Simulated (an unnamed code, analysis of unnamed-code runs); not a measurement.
# Preparing SrAl2S4 (Cccm) as a host crystal, part 2 of 3

Aim: the runs on the perfect crystal SrAl2S4 (Cccm) that a defect calculation needs first.

unnamed code; plane-wave PAW DFT, PBEsol; single point of the host's primitive cell on a dense mesh (the session's first sound run).

So far: The structure; Primitive cell on a dense mesh; Self-consistent run.

### Step 4. Defect free supercell relaxed from its symmetric sites

This cell, the one that will hold the defects, is built from the relaxed host. Its coarser k-points can move the atoms a little, so it is relaxed from the symmetric sites, as the reference for the test of stability.

This step: plane-wave PAW DFT, PBEsol; relaxation of the defect-free supercell from its symmetric sites (unnamed code).

Contents of pristine.symmetric/input.yaml:

```yaml
crystal:
  lattice:
    - [8.8756284473, -15.5502256356, 0.0]
    - [8.8756284473, 15.5502256356, 0.0]
    - [0.0, 0.0, 10.4147745214]
  atoms:
    - { symbol: Sr, position: [0.1666666667, 0.1666666667, 0.25] }
    - { symbol: Sr, position: [0.1666666667, 0.1666666667, 0.75] }
    - { symbol: Al, position: [0.2542604052, 0.0798757876, 0.0] }
    - { symbol: Al, position: [0.0790729282, 0.2534575457, 0.0] }
    - { symbol: Al, position: [0.2534575457, 0.0790729282, 0.5] }
    - { symbol: Al, position: [0.0798757876, 0.2542604052, 0.5] }
    - { symbol: S, position: [0.1175758979, 0.0607114441, 0.0] }
    - { symbol: S, position: [0.2157574355, 0.2726218892, 0.0] }
    - { symbol: S, position: [0.2726218892, 0.2157574355, 0.5] }
    - { symbol: S, position: [0.0607114441, 0.1175758979, 0.5] }
    - { symbol: S, position: [0.1666666667, 0.0, 0.3348619159] }
    - { symbol: S, position: [0.0, 0.1666666667, 0.1651380841] }
    - { symbol: S, position: [0.1666666667, 0.0, 0.6651380841] }
    - { symbol: S, position: [0.0, 0.1666666667, 0.8348619159] }
    - { symbol: Sr, position: [0.1666666667, 0.5, 0.25] }
    - { symbol: Sr, position: [0.1666666667, 0.5, 0.75] }
    - { symbol: Al, position: [0.2542604052, 0.413209121, 0.0] }
    - { symbol: Al, position: [0.0790729282, 0.586790879, 0.0] }
    - { symbol: Al, position: [0.2534575457, 0.4124062615, 0.5] }
    - { symbol: Al, position: [0.0798757876, 0.5875937385, 0.5] }
    - { symbol: S, position: [0.1175758979, 0.3940447775, 0.0] }
    - { symbol: S, position: [0.2157574355, 0.6059552225, 0.0] }
    - { symbol: S, position: [0.2726218892, 0.5490907688, 0.5] }
    - { symbol: S, position: [0.0607114441, 0.4509092312, 0.5] }
    - { symbol: S, position: [0.1666666667, 0.3333333333, 0.3348619159] }
    - { symbol: S, position: [0.0, 0.5, 0.1651380841] }
    - { symbol: S, position: [0.1666666667, 0.3333333333, 0.6651380841] }
    - { symbol: S, position: [0.0, 0.5, 0.8348619159] }
    - { symbol: Sr, position: [0.1666666667, 0.8333333333, 0.25] }
    - { symbol: Sr, position: [0.1666666667, 0.8333333333, 0.75] }
[... 90 atom lines left out ...]
    - { symbol: S, position: [0.9392885559, 0.8824241021, 0.5] }
    - { symbol: S, position: [0.7273781108, 0.7842425645, 0.5] }
    - { symbol: S, position: [0.8333333333, 0.6666666667, 0.3348619159] }
    - { symbol: S, position: [0.6666666667, 0.8333333333, 0.1651380841] }
    - { symbol: S, position: [0.8333333333, 0.6666666667, 0.6651380841] }
    - { symbol: S, position: [0.6666666667, 0.8333333333, 0.8348619159] }
basis:
  ecutwfc: 420
  xc_grid: 2
hamiltonian:
  xc: pbesol
kpoints:
  mp_grid: { grid: [1, 1, 1] }
scf:
  occupations: { method: fermi_dirac, width: 0.01 }
  max_iter: 80
output:
  forces: true
relax:
  f_tol: 0.01
  max_steps: 60
  escape_saddle: false
checkpoint:
  write: "../pristine.symmetric.run"
  compress: false
  write_wavefunctions: false
  write_every: 100000
```

Run with:

```console
dft run input.yaml --threads 4 --pin off --max-ram 7536MiB --backend cpu --events-out ev --progress --plain --runs-dir out
```

Numbers of over 12 decimals in the logs are rounded to 6 here.

What it wrote:

```text
[... repeated set-up lines and file paths are left out, and long positions are rounded to six places ...]
[...]
Crystal: 126 atoms, lattice volume = 2874.853 Å³
Basis set: ecut = 420 eV, 56257 PW (Γ), exchange–correlation on 240×240×144 points (8 copies of the dense FFT grid, shifted against one another)
Bands: 486, of which v1, the nominal top of the filled ones, is band 360 counted from 1 (359 counted from 0)
Symmetry: 72 space group operations
[...]
k-points: 1
[...]
SCF iter   1: F=—  HF=-145640.633755 eV  |F-HF|=—  |Δ(HF+E_count)|=         —  Δρ=3.43e-3  dr2=5.35e-1  ethr=1.77e-3  ⟨swp⟩=10.0  Hψ=2935  notcnv=0  defer=41
[...]
SCF iter   6: F=-145640.472801 eV  HF=-145640.472800 eV  |F-HF|=9.08e-7  |Δ(HF+E_count)|=   8.21e-6  Δρ=3.15e-6  dr2=3.98e-7  ethr=3.47e-10  ⟨swp⟩=4.0  Hψ=1552  notcnv=0
SCF 1 converged in 6 iterations: F = -145640.472801 eV  dr2 = 3.98e-7
[...]
relax step   1: F+E_penalty+E_count = -145640.47280081 eV  Δ(F+E_penalty+E_count) = +0.000e0 eV  max|allowed force component| = 7.460e-2 eV/Å  Δτ_max = 0.0000 Å  (6 SCF iters, dr2 threshold 2.50e-6 eV, accepted)
[... the SCF cycles and remarks between the steps are left out from here to the last step ...]
relax step   2: F+E_penalty+E_count = -145640.47768312 eV  Δ(F+E_penalty+E_count) = -4.882e-3 eV  max|allowed force component| = 4.424e-2 eV/Å  Δτ_max = 0.0083 Å  (5 SCF iters, dr2 threshold 3.48e-7 eV, accepted)
relax step   3: F+E_penalty+E_count = -145640.48217507 eV  Δ(F+E_penalty+E_count) = -4.492e-3 eV  max|allowed force component| = 1.695e-2 eV/Å  Δτ_max = 0.0031 Å  (5 SCF iters, dr2 threshold 1.22e-7 eV, accepted)
SCF iter   1: F=—  HF=-145640.481029 eV  |F-HF|=—  |Δ(HF+E_count)|=         —  Δρ=3.14e-5  dr2=3.99e-5  ethr=2.09e-8  ⟨swp⟩=4.0  Hψ=884  notcnv=0  defer=122
[...]
SCF iter   4: F=-145640.482424 eV  HF=-145640.482424 eV  |F-HF|=5.50e-9  |Δ(HF+E_count)|=   1.75e-9  Δρ=7.34e-7  dr2=2.04e-8  ethr=1.39e-11  ⟨swp⟩=4.0  Hψ=1551  notcnv=0
SCF 4 converged in 4 iterations: F = -145640.482424 eV  dr2 = 2.04e-8
relax step   4: F+E_penalty+E_count = -145640.48242430 eV  Δ(F+E_penalty+E_count) = -2.492e-4 eV  max|allowed force component| = 5.399e-3 eV/Å  Δτ_max = 0.0007 Å  (4 SCF iters, accepted)
SCF converged after 4 iterations
Free energy (F): -145640.482424 eV
[...]
Internal energy: -145640.482424 eV  (E = F + TS)
E sigma→0 (E₀):  -145640.482424 eV
Fermi energy:    6.342143 eV
[...]
--- Forces (eV/Å), atoms counted from 1 ---
  atom   1  Sr     0.00000000    -0.00000000    -0.00000000
  atom   2  Sr     0.00000000     0.00000000    -0.00000000
  atom   3  Al     0.00539853    -0.00091478    -0.00000000
  atom   4  Al    -0.00539853     0.00091478     0.00000000
  atom   5  Al    -0.00539853    -0.00091478    -0.00000000
  atom   6  Al     0.00539853     0.00091478     0.00000000
  atom   7  S      0.00094173     0.00302922     0.00000000
  atom   8  S     -0.00094173    -0.00302922    -0.00000000
  atom   9  S     -0.00094173     0.00302922     0.00000000
  atom  10  S      0.00094173    -0.00302922     0.00000000
  atom  11  S     -0.00000000    -0.00000000     0.00268843
  atom  12  S      0.00000000    -0.00000000    -0.00268843
  atom  13  S      0.00000000    -0.00000000    -0.00268843
  atom  14  S     -0.00000000     0.00000000     0.00268843
  atom  15  Sr     0.00000000    -0.00000000    -0.00000000
  atom  16  Sr    -0.00000000     0.00000000    -0.00000000
  atom  17  Al     0.00539853    -0.00091478    -0.00000000
  atom  18  Al    -0.00539853     0.00091478    -0.00000000
  atom  19  Al    -0.00539853    -0.00091478    -0.00000000
  atom  20  Al     0.00539853     0.00091478     0.00000000
  atom  21  S      0.00094173     0.00302922    -0.00000000
  atom  22  S     -0.00094173    -0.00302922     0.00000000
  atom  23  S     -0.00094173     0.00302922    -0.00000000
  atom  24  S      0.00094173    -0.00302922     0.00000000
  atom  25  S     -0.00000000    -0.00000000     0.00268843
  atom  26  S      0.00000000    -0.00000000    -0.00268843
  atom  27  S      0.00000000    -0.00000000    -0.00268843
  atom  28  S     -0.00000000     0.00000000     0.00268843
  atom  29  Sr     0.00000000     0.00000000    -0.00000000
  atom  30  Sr    -0.00000000     0.00000000     0.00000000
  atom  31  Al     0.00539853    -0.00091478    -0.00000000
  atom  32  Al    -0.00539853     0.00091478     0.00000000
  atom  33  Al    -0.00539853    -0.00091478    -0.00000000
  atom  34  Al     0.00539853     0.00091478     0.00000000
  atom  35  S      0.00094173     0.00302922     0.00000000
  atom  36  S     -0.00094173    -0.00302922     0.00000000
  atom  37  S     -0.00094173     0.00302922    -0.00000000
  atom  38  S      0.00094173    -0.00302922     0.00000000
  atom  39  S      0.00000000     0.00000000     0.00268843
  atom  40  S      0.00000000     0.00000000    -0.00268843
[...]
atom 115  Al     0.00539853    -0.00091478    -0.00000000
  atom 116  Al    -0.00539853     0.00091478    -0.00000000
  atom 117  Al    -0.00539853    -0.00091478    -0.00000000
  atom 118  Al     0.00539853     0.00091478     0.00000000
  atom 119  S      0.00094173     0.00302922    -0.00000000
  atom 120  S     -0.00094173    -0.00302922    -0.00000000
  atom 121  S     -0.00094173     0.00302922    -0.00000000
  atom 122  S      0.00094173    -0.00302922    -0.00000000
  atom 123  S      0.00000000    -0.00000000     0.00268843
  atom 124  S      0.00000000    -0.00000000    -0.00268843
  atom 125  S      0.00000000     0.00000000    -0.00268843
  atom 126  S     -0.00000000     0.00000000     0.00268843
  max |Σ_I F_I| component: 8.67e-18 eV/Å
--- Relaxed structure (4 steps of the walk, 4 accepted, 0 SCFs on fresh bases) ---
  F+E_penalty+E_count = -145640.48242430 eV   max|allowed force component| = 5.399e-3 eV/Å
  atoms:
    - { symbol: Sr, position: [0.166667, 0.166667, 0.25] }
    - { symbol: Sr, position: [0.166667, 0.166667, 0.75] }
    - { symbol: Al, position: [0.254236, 0.079765, 0] }
    - { symbol: Al, position: [0.079097, 0.253569, 0] }
    - { symbol: Al, position: [0.253569, 0.079097, 0.5] }
    - { symbol: Al, position: [0.079765, 0.254236, 0.5] }
    - { symbol: S, position: [0.117578, 0.061029, 0] }
    - { symbol: S, position: [0.215755, 0.272304, 0] }
    - { symbol: S, position: [0.272304, 0.215755, 0.5] }
    - { symbol: S, position: [0.061029, 0.117578, 0.5] }
    - { symbol: S, position: [0.166667, 0.0, 0.335123] }
    - { symbol: S, position: [0.0, 0.166667, 0.164877] }
    - { symbol: S, position: [0.166667, 0.0, 0.664877] }
    - { symbol: S, position: [0.0, 0.166667, 0.835123] }
    - { symbol: Sr, position: [0.166667, 0.5, 0.25] }
    - { symbol: Sr, position: [0.166667, 0.5, 0.75] }
    - { symbol: Al, position: [0.254236, 0.413098, 0] }
    - { symbol: Al, position: [0.079097, 0.586902, 0] }
    - { symbol: Al, position: [0.253569, 0.412431, 0.5] }
    - { symbol: Al, position: [0.079765, 0.587569, 0.5] }
    - { symbol: S, position: [0.117578, 0.394362, 0] }
    - { symbol: S, position: [0.215755, 0.605638, 0] }
    - { symbol: S, position: [0.272304, 0.549088, 0.5] }
    - { symbol: S, position: [0.061029, 0.450912, 0.5] }
    - { symbol: S, position: [0.166667, 0.333333, 0.335123] }
    - { symbol: S, position: [0.0, 0.5, 0.164877] }
    - { symbol: S, position: [0.166667, 0.333333, 0.664877] }
    - { symbol: S, position: [0.0, 0.5, 0.835123] }
    - { symbol: Sr, position: [0.166667, 0.833333, 0.25] }
    - { symbol: Sr, position: [0.166667, 0.833333, 0.75] }
    - { symbol: Al, position: [0.254236, 0.746431, 0] }
    - { symbol: Al, position: [0.079097, 0.920235, 0] }
    - { symbol: Al, position: [0.253569, 0.745764, 0.5] }
    - { symbol: Al, position: [0.079765, 0.920903, 0.5] }
    - { symbol: S, position: [0.117578, 0.727696, 0] }
    - { symbol: S, position: [0.215755, 0.938971, 0] }
    - { symbol: S, position: [0.272304, 0.882422, 0.5] }
    - { symbol: S, position: [0.061029, 0.784245, 0.5] }
    - { symbol: S, position: [0.166667, 0.666667, 0.335123] }
    - { symbol: S, position: [0.0, 0.833333, 0.164877] }
    - { symbol: S, position: [0.166667, 0.666667, 0.664877] }
    - { symbol: S, position: [0.0, 0.833333, 0.835123] }
    - { symbol: Sr, position: [0.5, 0.166667, 0.25] }
    - { symbol: Sr, position: [0.5, 0.166667, 0.75] }
    - { symbol: Al, position: [0.587569, 0.079765, 0] }
    - { symbol: Al, position: [0.412431, 0.253569, 0] }
    - { symbol: Al, position: [0.586902, 0.079097, 0.5] }
    - { symbol: Al, position: [0.413098, 0.254236, 0.5] }
    - { symbol: S, position: [0.450912, 0.061029, 0] }
    - { symbol: S, position: [0.549088, 0.272304, 0] }
    - { symbol: S, position: [0.605638, 0.215755, 0.5] }
    - { symbol: S, position: [0.394362, 0.117578, 0.5] }
    - { symbol: S, position: [0.5, 0.0, 0.335123] }
    - { symbol: S, position: [0.333333, 0.166667, 0.164877] }
    - { symbol: S, position: [0.5, 0.0, 0.664877] }
    - { symbol: S, position: [0.333333, 0.166667, 0.835123] }
    - { symbol: Sr, position: [0.5, 0.5, 0.25] }
    - { symbol: Sr, position: [0.5, 0.5, 0.75] }
    - { symbol: Al, position: [0.587569, 0.413098, 0] }
    - { symbol: Al, position: [0.412431, 0.586902, 0] }
    - { symbol: Al, position: [0.586902, 0.412431, 0.5] }
    - { symbol: Al, position: [0.413098, 0.587569, 0.5] }
    - { symbol: S, position: [0.450912, 0.394362, 0] }
    - { symbol: S, position: [0.549088, 0.605638, 0] }
    - { symbol: S, position: [0.605638, 0.549088, 0.5] }
    - { symbol: S, position: [0.394362, 0.450912, 0.5] }
    - { symbol: S, position: [0.5, 0.333333, 0.335123] }
    - { symbol: S, position: [0.333333, 0.5, 0.164877] }
    - { symbol: S, position: [0.5, 0.333333, 0.664877] }
    - { symbol: S, position: [0.333333, 0.5, 0.835123] }
    - { symbol: Sr, position: [0.5, 0.833333, 0.25] }
    - { symbol: Sr, position: [0.5, 0.833333, 0.75] }
    - { symbol: Al, position: [0.587569, 0.746431, 0] }
    - { symbol: Al, position: [0.412431, 0.920235, 0] }
    - { symbol: Al, position: [0.586902, 0.745764, 0.5] }
    - { symbol: Al, position: [0.413098, 0.920903, 0.5] }
[...]
- { symbol: Sr, position: [0.833333, 0.166667, 0.25] }
    - { symbol: Sr, position: [0.833333, 0.166667, 0.75] }
    - { symbol: Al, position: [0.920903, 0.079765, 0] }
    - { symbol: Al, position: [0.745764, 0.253569, 0] }
    - { symbol: Al, position: [0.920235, 0.079097, 0.5] }
    - { symbol: Al, position: [0.746431, 0.254236, 0.5] }
[...]
- { symbol: Sr, position: [0.833333, 0.5, 0.25] }
    - { symbol: Sr, position: [0.833333, 0.5, 0.75] }
    - { symbol: Al, position: [0.920903, 0.413098, 0] }
    - { symbol: Al, position: [0.745764, 0.586902, 0] }
    - { symbol: Al, position: [0.920235, 0.412431, 0.5] }
    - { symbol: Al, position: [0.746431, 0.587569, 0.5] }
[...]
- { symbol: S, position: [0.833333, 0.333333, 0.335123] }
    - { symbol: S, position: [0.666667, 0.500000, 0.164877] }
    - { symbol: S, position: [0.833333, 0.333333, 0.664877] }
    - { symbol: S, position: [0.666667, 0.500000, 0.835123] }
    - { symbol: Sr, position: [0.833333, 0.833333, 0.25] }
    - { symbol: Sr, position: [0.833333, 0.833333, 0.75] }
    - { symbol: Al, position: [0.920903, 0.746431, 0] }
    - { symbol: Al, position: [0.745764, 0.920235, 0] }
    - { symbol: Al, position: [0.920235, 0.745764, 0.5] }
    - { symbol: Al, position: [0.746431, 0.920903, 0.5] }
    - { symbol: S, position: [0.784245, 0.727696, 0] }
    - { symbol: S, position: [0.882422, 0.938971, 0] }
    - { symbol: S, position: [0.938971, 0.882422, 0.5] }
    - { symbol: S, position: [0.727696, 0.784245, 0.5] }
    - { symbol: S, position: [0.833333, 0.666667, 0.335123] }
    - { symbol: S, position: [0.666667, 0.833333, 0.164877] }
    - { symbol: S, position: [0.833333, 0.666667, 0.664877] }
    - { symbol: S, position: [0.666667, 0.833333, 0.835123] }
```

The job ended after 43 s (4 threads of Intel Xeon 6975P-C (Granite Rapids), shared host; peak memory 3.7 GiB).

The steps of the relaxation:

```tsv
step	energy less that of the first step (eV)	largest force component (eV/Å)
1	0.0000	0.0746
2	-0.0049	0.0442
3	-0.0094	0.0170
4	-0.0096	0.0054
```

Forces are held to the 72 operations that the run works with; a distortion that breaks them can't arise in this run.

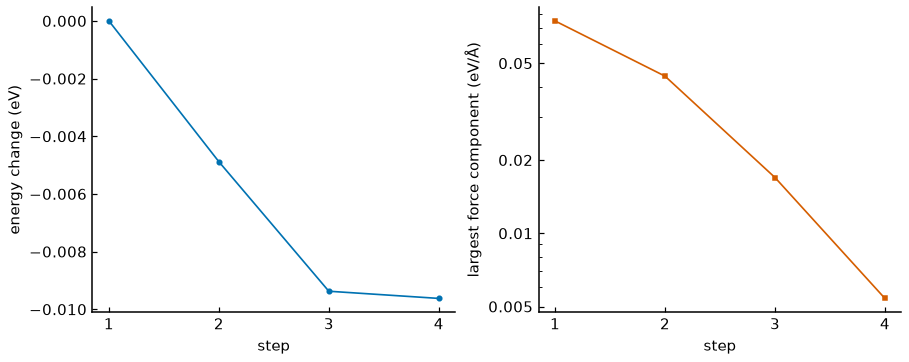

Energy and largest force along the relaxation.

[end of part 2 of 3]

[Logs are printed without paths, hosts, clocks, repeated set-up lines and the standing remarks that a program may print on its own settings, such as how far it seeks lower states.]

[Hosts, paths, dates, database ids (printed as entryN), source tags and the programs' standing remarks are cut or masked in the printed files.]

[Runs of the host that timed out are not shown.]

[For some hosts the program warned that the k-mesh of the response run may be too coarse for force constants and the static dielectric constant; such warnings are not always shown.]
